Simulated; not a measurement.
# The crystal structure of BeP₂

BeP₂ (space group C2/c, No. 15); a = 10.041 Å, b = 10.040 Å, c = 7.923 Å and β = 108.4°. Cell and atoms were relaxed with r²SCAN.

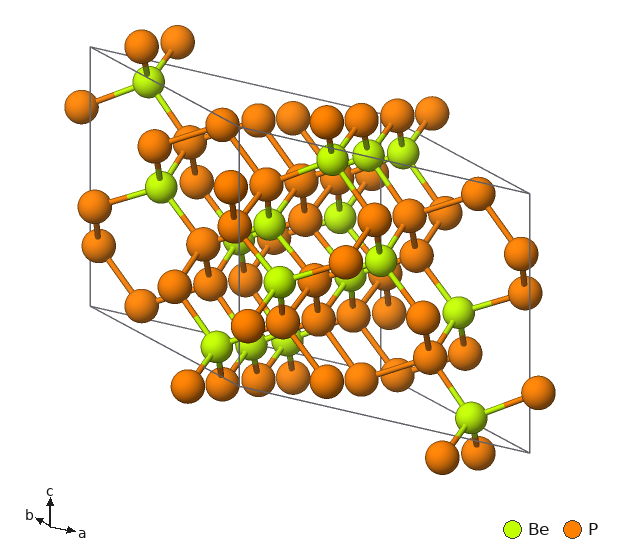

Thin lines mark the conventional cell. Atoms beyond the cell are drawn where they complete the neighbours of those inside.

**How many P atoms surround each Be, and how are they arranged?** Four P, at the corners of a tetrahedron, 2.12–2.19 Å away.

**And seen from P: to which atoms is it bound?** To two Be and two P.

The run says nothing on whether this crystal structure is the stable one.

Measured cost: 5.6 min on 1 thread of Arm Neoverse V2, shared host (cell relaxation, r2SCAN, BeP2, 24 atoms, k-mesh 4×4×4, cutoff 500 eV).
